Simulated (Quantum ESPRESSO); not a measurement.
# Angle-resolved view of bilayer GeS, part 4 of 9

Wanted: the bands by layer, the work function or ionisation potential, and valence spectra of bilayer GeS.

Quantum ESPRESSO 7.5; DFT, PBEsol, plane waves, ultrasoft GBRV pseudopotentials, scalar-relativistic (the session's first sound run).

So far, gap on the k-mesh (eV): step 2 (the crystal that the slab is cut from: self-consistent run) 1.05.

**5. Relaxing the atoms**

System of this step: GeS. The cell holds 8 atoms: 4 Ge and 4 S. Cell: a = 3.646 Å, b = 4.299 Å, c = 22.922 Å, α = 90.0°, β = 90.0°, γ = 90.0°. It derives from GeS. How the cell was made: sheets cut from a layered crystal; 2 sheets. Regions: L1, 2 atoms (1 S and 1 Ge); L2, 2 atoms (1 Ge and 1 S); L3, 2 atoms (1 S and 1 Ge); rest, 2 atoms (1 S and 1 Ge). Vacuum lies along c.

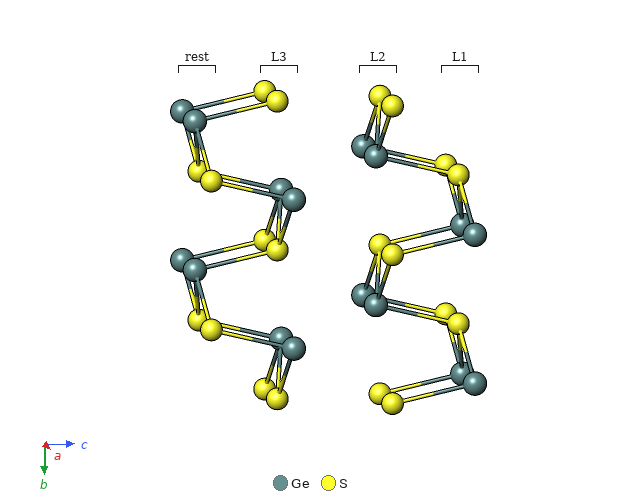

The cell of this step (germanium teal, sulfur yellow). 2×2×1 cells are drawn. Some periodic images of atoms are drawn too.

Levels and vacuum steps follow bond lengths, so the atoms are relaxed first. A dispersion term is on, which sets the spacing of the sheets.

relax.in

```
&control
  calculation = 'relax'
  prefix = 'pes'
  outdir = './tmp'
  pseudo_dir = './pp'
  tprnfor = .true.
  nstep = 45
  forc_conv_thr = 0.00117
/
&system
  ibrav = 0
  nat = 8
  ntyp = 2
  ecutwfc = 40.0
  ecutrho = 200.0
  occupations = 'smearing'
  nbnd = 48
  smearing = 'fd'
  degauss = 0.00147
  vdw_corr = 'dft-d3'
  dftd3_version = 4
/
&electrons
  conv_thr = 4.8e-08
  mixing_beta = 0.3
  electron_maxstep = 120
  mixing_mode = 'local-TF'
/
&ions
/
ATOMIC_SPECIES
Ge 72.6300 ge_pbesol_v1.4.uspp.F.UPF
S 32.0600 s_pbesol_v1.4.uspp.F.UPF
CELL_PARAMETERS angstrom
 3.646000000 0.000000000 0.000000000
 0.000000000 4.299000000 0.000000000
 0.000000000 0.000000000 22.921539800
ATOMIC_POSITIONS crystal
Ge 0.750000000 0.872300000 0.672796851
S 0.250000000 0.502300000 0.659810795
S 0.750000000 0.002300000 0.568816952
Ge 0.250000000 0.372300000 0.555830896
Ge 0.750000000 0.627700000 0.444169104
S 0.250000000 0.997700000 0.431183048
S 0.750000000 0.497700000 0.340189205
Ge 0.250000000 0.127700000 0.327203149
K_POINTS automatic
6 6 1 0 0 0
```

Run with:

```
> OMP_NUM_THREADS=1 mpirun -n 4 pw.x -nk 4 -in relax.in > relax.out
```

The program printed:

```text
[banner, memory and clock lines left out]
Program PWSCF v.7.5 starts

          URL

     Message from routine setup:
     using ibrav=0 with symmetry is DISCOURAGED, use correct ibrav instead

     G-vector sticks info

     bravais-lattice index     =            0
     lattice parameter (alat)  =       6.8899  a.u.
     unit-cell volume          =    2424.5129 (a.u.)^3
     number of atoms/cell      =            8
     number of atomic types    =            2
     number of electrons       =        80.00
     number of Kohn-Sham states=           48
     kinetic-energy cutoff     =      40.0000  Ry
     charge density cutoff     =     200.0000  Ry
     scf convergence threshold =      4.8E-08
     mixing beta               =       0.3000
     number of iterations used =            8  local-TF  mixing
     energy convergence thresh.=      1.0E-04
     force convergence thresh. =      1.2E-03
     Exchange-correlation= SLA  PW   PSX  PSC
                           (   1   4  10   8   0   0   0)
     nstep                     =           45

     celldm(1)=   6.889941  celldm(2)=   0.000000  celldm(3)=   0.000000
     celldm(4)=   0.000000  celldm(5)=   0.000000  celldm(6)=   0.000000

     crystal axes: (cart. coord. in units of alat)
               a(1) = (   1.000000   0.000000   0.000000 )
               a(2) = (   0.000000   1.179100   0.000000 )
               a(3) = (   0.000000   0.000000   6.286764 )

     reciprocal axes: (cart. coord. in units 2 pi/alat)
               b(1) = (  1.000000  0.000000  0.000000 )
               b(2) = (  0.000000  0.848104  0.000000 )
               b(3) = (  0.000000  0.000000  0.159064 )

     PseudoPot. # 1 for Ge read from file:
     ./pp/ge_pbesol_v1.4.uspp.F.UPF
     Pseudo is Ultrasoft + core correction, Zval = 14.0
     Generated by new atomic code, or converted to UPF format
     Using radial grid of  873 points,  6 beta functions with:
                l(1) =   0
                l(2) =   0
                l(3) =   1
                l(4) =   1
                l(5) =   2
                l(6) =   2
     Q(r) pseudized with  8 coefficients,  rinner =    1.400   1.400   1.400
                                                       1.400   1.400

     PseudoPot. # 2 for S  read from file:
     ./pp/s_pbesol_v1.4.uspp.F.UPF
     Pseudo is Ultrasoft + core correction, Zval =  6.0
     Generated by new atomic code, or converted to UPF format
     Using radial grid of  907 points,  6 beta functions with:
                l(1) =   0
                l(2) =   0
                l(3) =   1
                l(4) =   1
                l(5) =   2
                l(6) =   2
     Q(r) pseudized with  8 coefficients,  rinner =    1.300   1.300   1.300
                                                       1.300   1.300

     atomic species   valence    mass     pseudopotential
     Ge               14.00    72.63000     Ge( 1.00)
     S                 6.00    32.06000     S ( 1.00)

      4 Sym. Ops., with inversion, found ( 2 have fractional translation)

   Cartesian axes

     site n.     atom                  positions (alat units)
         1        Ge     tau(   1) = (   0.7500000   1.0285293   4.2297147  )
         2        S      tau(   2) = (   0.2500000   0.5922621   4.1480744  )
         3        S      tau(   3) = (   0.7500000   0.0027119   3.5760177  )
         4        Ge     tau(   4) = (   0.2500000   0.4389791   3.4943774  )
         5        Ge     tau(   5) = (   0.7500000   0.7401213   2.7923861  )
         6        S      tau(   6) = (   0.2500000   1.1763885   2.7107459  )
         7        S      tau(   7) = (   0.7500000   0.5868383   2.1386891  )
         8        Ge     tau(   8) = (   0.2500000   0.1505711   2.0570488  )

     DFT-D3 Dispersion Correction (3-body terms):
       Reference C6 values for interpolation:

         atom   Coordination number   C6
         S          0.000           268.01
         S          0.995           261.99
         S          1.990           251.62
         Ge         0.000           727.09
         Ge         0.943           633.70
         Ge         1.945           573.31
         Ge         2.919           459.90
         Ge         3.897           360.58

       Values used:

         atom   Coordination number  R0_AB[au]  C6      C8
         Ge         3.122            3.649    450.16  41461.24
         S          3.113            3.128    251.62  12327.26
         S          3.254            3.128    251.62  12327.25
         Ge         3.470            3.649    396.53  36521.81
         Ge         3.470            3.649    396.53  36521.81
         S          3.254            3.128    251.62  12327.25
         S          3.113            3.128    251.62  12327.26
         Ge         3.122            3.649    450.16  41461.24

         Molecular C6 ( Ry / a.u.^6 ) =     21174.76

     number of k points=    16  Fermi-Dirac smearing, width (Ry)=  0.0015
                       cart. coord. in units 2pi/alat
        k(    1) = (   0.0000000   0.0000000   0.0000000), wk =   0.0555556
        k(    2) = (   0.0000000   0.1413507   0.0000000), wk =   0.1111111
        k(    3) = (   0.0000000   0.2827014   0.0000000), wk =   0.1111111
        k(    4) = (   0.0000000  -0.4240521   0.0000000), wk =   0.0555556
        k(    5) = (   0.1666667   0.0000000   0.0000000), wk =   0.1111111
        k(    6) = (   0.1666667   0.1413507   0.0000000), wk =   0.2222222
        k(    7) = (   0.1666667   0.2827014   0.0000000), wk =   0.2222222
        k(    8) = (   0.1666667  -0.4240521   0.0000000), wk =   0.1111111
        k(    9) = (   0.3333333   0.0000000   0.0000000), wk =   0.1111111
        k(   10) = (   0.3333333   0.1413507   0.0000000), wk =   0.2222222
        k(   11) = (   0.3333333   0.2827014   0.0000000), wk =   0.2222222
        k(   12) = (   0.3333333  -0.4240521   0.0000000), wk =   0.1111111
        k(   13) = (  -0.5000000   0.0000000   0.0000000), wk =   0.0555556
        k(   14) = (  -0.5000000   0.1413507   0.0000000), wk =   0.1111111
        k(   15) = (  -0.5000000   0.2827014   0.0000000), wk =   0.1111111
        k(   16) = (  -0.5000000  -0.4240521   0.0000000), wk =   0.0555556

     Dense  grid:   115713 G-vectors     FFT dimensions: (  32,  40, 200)

     Smooth grid:    82869 G-vectors     FFT dimensions: (  30,  36, 180)

     Initial potential from superposition of free atoms

     starting charge      79.9966, renormalised to      80.0000

     negative rho (up, down):  2.765E-04 0.000E+00
     Starting wfcs are   52 randomized atomic wfcs

[...]
new conv_thr            =       0.0000000005 Ry

ATOMIC_POSITIONS (crystal)
[...]
XML data file
     NEW-OLD atomic charge density approx. for the potential

[...]
per-process dynamical memory:   163.5 Mb

     Self-consistent Calculation

[...]
Threshold (ethr) on eigenvalues was too large:
     Diagonalizing with lowered threshold

[...]
total energy              =    -949.07947441 Ry
[...]
ethr =  7.17E-12,  avg # of
[... cut ...]
imated scf accuracy    <          5.0E-10 Ry

[...]
End of self-consistent calculation

[...]
k = 0.0000-0.4241 0.0000 ( 10368 PWs)   bands (ev):

[...]
k = 0.1667-0.4241 0.0000 ( 10328 PWs)   bands (ev):

[...]
k = 0.3333-0.4241 0.0000 ( 10386 PWs)   bands (ev):

[...]
k =-0.5000 0.0000 0.0000 ( 10370 PWs)   bands (ev):

[...]
k =-0.5000 0.1414 0.0000 ( 10368 PWs)   bands (ev):

[...]
k =-0.5000 0.2827 0.0000 ( 10378 PWs)   bands (ev):

[...]
k =-0.5000-0.4241 0.0000 ( 10428 PWs)   bands (ev):

[...]
the Fermi energy is     1.1953 ev

!    total energy              =    -949.08011373 Ry
     estimated scf accuracy    <          3.2E-10 Ry
     smearing contrib. (-TS)   =      -0.00000000 Ry
     internal energy E=F+TS    =    -949.08011373 Ry

     The total energy is F=E-TS. E is the sum of the following terms:
     one-electron contribution =   -3857.80067056 Ry
     hartree contribution      =    1972.76039051 Ry
     xc contribution           =    -263.62658023 Ry
     ewald contribution        =    1199.71061632 Ry
     DFT-D3 Dispersion         =      -0.12386977 Ry

     convergence has been achieved in  11 iterations

[...]
Forces acting on atoms (cartesian axes, Ry/au):

     atom    1 type  1   force =    -0.00000000    0.00013730    0.00163196
     atom    2 type  2   force =     0.00000000    0.00009075   -0.00242675
     atom    3 type  2   force =     0.00000000    0.00006223   -0.00166935
     atom    4 type  1   force =     0.00000000    0.00021698    0.00023819
     atom    5 type  1   force =     0.00000000   -0.00021698   -0.00023819
     atom    6 type  2   force =     0.00000000   -0.00006223    0.00166935
     atom    7 type  2   force =     0.00000000   -0.00009075    0.00242675
     atom    8 type  1   force =     0.00000000   -0.00013730   -0.00163196

     Total force =     0.004790     Total SCF correction =     0.000074
     Energy error            =      4.0E-05 Ry
     Gradient error          =      2.4E-03 Ry/Bohr

     number of scf cycles    =  16
     number of bfgs steps    =  15

     energy             old  =    -949.0800733284 Ry
     energy             new  =    -949.0801137339 Ry

     CASE: energy            _new < energy            _old

     new trust radius        =       0.0164629433 bohr
     new conv_thr            =       0.0000000005 Ry

ATOMIC_POSITIONS (crystal)
Ge               0.7500000000        0.8792054930        0.6678753319
S                0.2500000000        0.5001309528        0.6590702096
S                0.7500000000       -0.0012961343        0.5660211430
Ge               0.2500000000        0.3754976010        0.5557811547
Ge               0.7500000000        0.6245023990        0.4442188453
S                0.2500000000        1.0012961343        0.4339788570
S                0.7500000000        0.4998690472        0.3409297904
Ge               0.2500000000        0.1207945070        0.3321246681

     XML data file
     NEW-OLD atomic charge density approx. for the potential

[...]
per-process dynamical memory:   163.5 Mb

     Self-consistent Calculation

     iteration #  1     ecut=    40.00 Ry     beta= 0.30
[...]
Threshold (ethr) on eigenvalues was too large:
     Diagonalizing with lowered threshold

     Davidson diagonalization with overlap
     ethr =  2.78E-08,  avg # of iterations =  3.9

     negative rho (up, down):  8.765E-05 0.000E+00

     total energy              =    -949.08017105 Ry
     estimated scf accuracy    <       0.00002352 Ry

     iteration #  2     ecut=    40.00 Ry     beta= 0.30
     Davidson diagonalization with overlap
     ethr =  2.94E-08,  avg # of iterations =  1.0

     negative rho (up, down):  1.175E-04 0.000E+00

     total energy              =    -949.08016763 Ry
     estimated scf accuracy    <       0.00001400 Ry

     iteration #  3     ecut=    40.00 Ry     beta= 0.30
     Davidson diagonalization with overlap
     ethr =  1.75E-08,  avg # of iterations =  2.0

     negative rho (up, down):  1.006E-04 0.000E+00

     total energy              =    -949.08016909 Ry
     estimated scf accuracy    <       0.00000014 Ry

     iteration #  4     ecut=    40.00 Ry     beta= 0.30
     Davidson diagonalization with overlap
     ethr =  1.72E-10,  avg # of iterations =  4.9

     negative rho (up, down):  9.052E-05 0.000E+00

     total energy              =    -949.08016911 Ry
     estimated scf accuracy    <       0.00000009 Ry

     iteration #  5     ecut=    40.00 Ry     beta= 0.30
     Davidson diagonalization with overlap
     ethr =  1.14E-10,  avg # of iterations =  2.0

     negative rho (up, down):  8.535E-05 0.000E+00

     total energy              =    -949.08016910 Ry
     estimated scf accuracy    <       0.00000003 Ry

     iteration #  6     ecut=    40.00 Ry     beta= 0.30
     Davidson diagonalization with overlap
     ethr =  3.75E-11,  avg # of iterations =  2.1

     negative rho (up, down):  8.328E-05 0.000E+00

     total energy              =    -949.08016910 Ry
     estimated scf accuracy    <          1.7E-09 Ry

     iteration #  7     ecut=    40.00 Ry     beta= 0.30
     Davidson diagonalization with overlap
     ethr =  2.12E-12,  avg # of iterations =  3.9

     negative rho (up, down):  8.044E-05 0.000E+00

     total energy              =    -949.08016910 Ry
     estimated scf accuracy    <          9.3E-10 Ry

     iteration #  8     ecut=    40.00 Ry     beta= 0.30
     Davidson diagonalization with overlap
     ethr =  1.16E-12,  avg # of iterations =  2.0

     negative rho (up, down):  7.637E-05 0.000E+00

     End of self-consistent calculation

[...]
k = 0.0000 0.1414 0.0000 ( 10295 PWs)   bands (ev):

[...]
k = 0.0000 0.2827 0.0000 ( 10320 PWs)   bands (ev):

[...]
k = 0.0000-0.4241 0.0000 ( 10368 PWs)   bands (ev):

[...]
k = 0.1667 0.0000 0.0000 ( 10348 PWs)   bands (ev):

[...]
k = 0.1667 0.1414 0.0000 ( 10334 PWs)   bands (ev):

[...]
k = 0.1667 0.2827 0.0000 ( 10371 PWs)   bands (ev):

[...]
k = 0.1667-0.4241 0.0000 ( 10328 PWs)   bands (ev):

[...]
k = 0.3333 0.0000 0.0000 ( 10384 PWs)   bands (ev):

[...]
k = 0.3333 0.1414 0.0000 ( 10369 PWs)   bands (ev):

[...]
-7.9035  -7.5223  -6.5478  -6.2526  -4.0570  -3.7893  -3.4811  -2.8830
    -2.1789  -2.0491  -1.7471  -1.5022  -1.0939  -0.5754  -0.0658  -0.0280
     2.4534   2.7426   2.8876   3.1651   3.6023   3.9792   4.4499   4.6330

          k = 0.3333 0.2827 0.0000 ( 10362 PWs)   bands (ev):

   -23.6587 -23.6569 -23.6447 -23.6427 -23.6214 -23.6195 -23.6149 -23.6086
   -23.5926 -23.5915 -23.5663 -23.5662 -23.5557 -23.5556 -23.5295 -23.5295
   -23.5218 -23.5217 -23.5039 -23.5039 -12.5862 -12.3922 -11.8335 -11.7421
    -7.7160  -7.2454  -6.7649  -6.5514  -4.5978  -4.2842  -3.6769  -3.2865
    -3.0070  -2.5221  -2.0713  -1.5876  -1.4304  -0.6992  -0.4305  -0.0500
     2.6653   3.5875   4.1252   4.3174
```

It took 19 min on 4 MPI ranks of Intel Xeon Platinum 8488C (Sapphire Rapids), shared host; 76 min of CPU time.

The steps of the relaxation:

| step | energy less that of the first step (eV) | largest force (eV/Å) |
| --- | --- | --- |
| 1 | 0.0000 | 0.3249 |
| 2 | -0.0053 | 0.2777 |
| 3 | -0.0099 | 0.2189 |
| 4 | -0.0150 | 0.1425 |
| 5 | -0.0189 | 0.1404 |
| 6 | -0.0203 | 0.1644 |
| 7 | -0.0222 | 0.1613 |
| 8 | -0.0249 | 0.1208 |
| 9 | -0.0271 | 0.0976 |
| 10 | -0.0282 | 0.0906 |
| 11 | -0.0291 | 0.0549 |
| 12 | -0.0295 | 0.0335 |
| 13 | -0.0298 | 0.0537 |
| 14 | -0.0301 | 0.0613 |
| 15 | -0.0304 | 0.0637 |
| 16 | -0.0309 | 0.0624 |
| 17 | -0.0317 | 0.0573 |
| 18 | -0.0326 | 0.0602 |
| 19 | -0.0337 | 0.0574 |
| 20 | -0.0344 | 0.0501 |
| 21 | -0.0347 | 0.0420 |
| 22 | -0.0350 | 0.0307 |

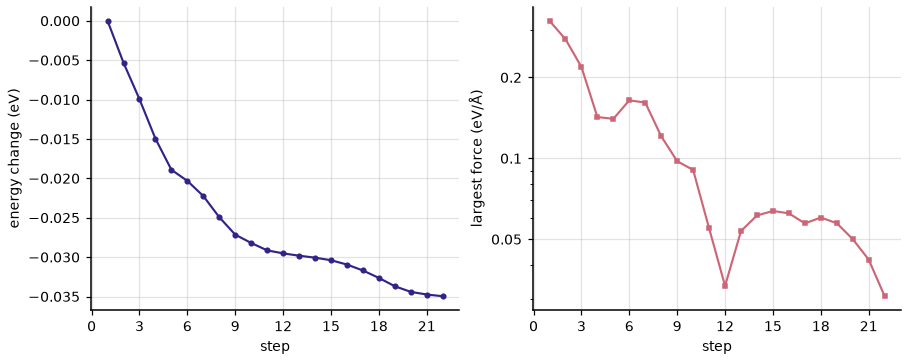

Energy and largest force along the relaxation.

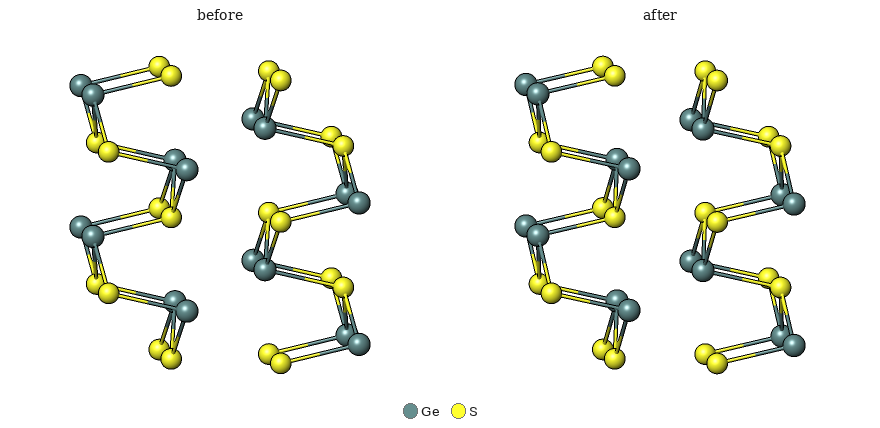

The structure before and after the relaxation, drawn at the same scale.

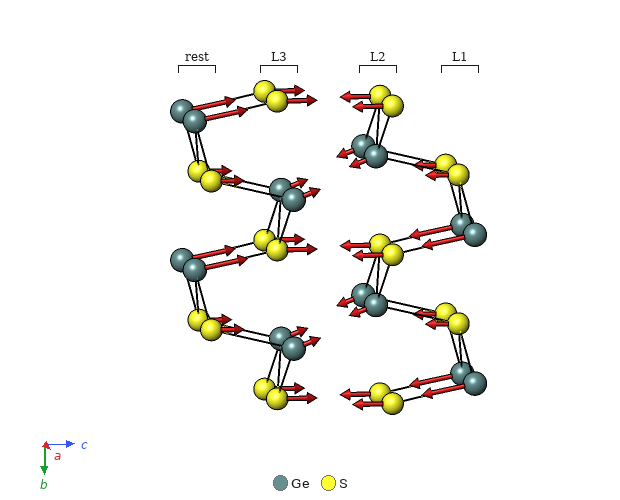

Displacements in the relaxation, exaggerated; the longest in the cell stands for 0.16 Å. 2×2×1 cells are drawn. Some periodic images of atoms are drawn too.

The atoms that moved most (Å):

| atom | dx | dy | dz | length |
| --- | --- | --- | --- | --- |
| Ge1 | 0.000 | 0.032 | -0.153 | 0.157 |
| Ge8 | 0.000 | -0.032 | 0.153 | 0.157 |
| S3 | 0.000 | 0.002 | -0.109 | 0.109 |
| S6 | 0.000 | -0.002 | 0.109 | 0.109 |
| S7 | 0.000 | 0.000 | 0.085 | 0.085 |
| S2 | 0.000 | 0.000 | -0.085 | 0.085 |
| Ge5 | 0.000 | -0.024 | 0.063 | 0.067 |
| Ge4 | 0.000 | 0.024 | -0.063 | 0.067 |

A gap read on the k-mesh alone can miss the band edges.

This step gave:

```yaml
free_energy: -12912.8968 eV
fermi_energy: 1.223 eV
gap_on_the_k_mesh: 1.386 eV
```

The relaxation ends 4.4 meV an atom lower, with a largest force of 0.031 eV/Å.

(Part 4 of 9 ends here.)

[Logs are printed without paths, hosts, clocks, repeated set-up lines and the standing remarks that a program may print on its own settings, such as how far it seeks lower states.]

[Hosts, paths, dates, database ids (printed as entryN), source tags and the programs' standing remarks are cut or masked in the printed files.]

[Maps of the electrostatic potential energy from the unnamed code leave out the sawtooth potential of an applied field or a dipole correction, so their vacuum need not be flat; work functions include it.]
